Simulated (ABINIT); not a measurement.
# Band structure of SrHfO₃

SrHfO₃, cubic, space group Pm3̄m (No. 221), a = 4.114 Å. The plot shows bands calculated in ABINIT with the PBEsol functional (a plane-wave cutoff of 980 eV). Dots are the computed points. Zero is the top of the valence band.

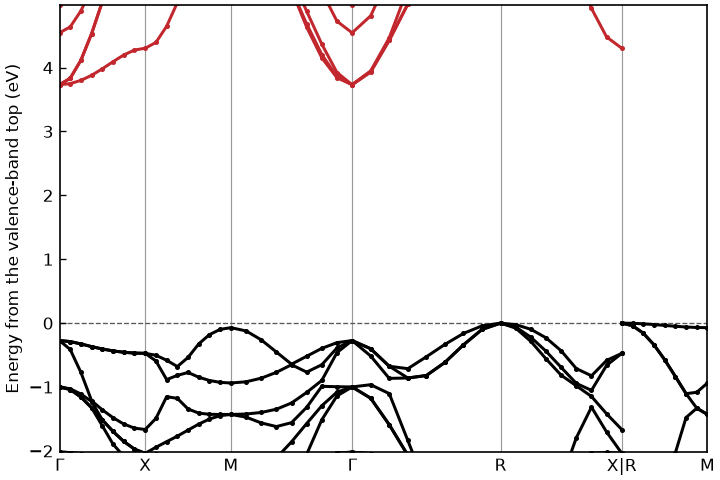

## Read from the plot

1. Where on the path does the valence band peak?
2. Where is the bottom of the conduction band?
3. Is the gap on this path direct, and how large is it?

## Answers

1. At R.
2. At Γ.
3. Indirect, 3.73 eV; the smallest vertical gap is 4.00 eV.

Gaps from PBEsol tend to fall short of measured ones, often by a third or more. No spin–orbit coupling is included, which for Hf changes the bands noticeably.

Wall times in the study that this comes from, which may hold more runs than are used here (ABINIT, PBEsol, SrHfO3, 5 atoms, cutoff 36 Ha), all on 1 thread of Arm Neoverse V1, shared host:

| run | k-mesh | wall time |
| --- | --- | --- |
| SCF | 6×6×6 | 1.9 min |
| bands | – | 3 min |

Each time is that of one step. Some steps read the files of earlier runs, which need not all be listed here.
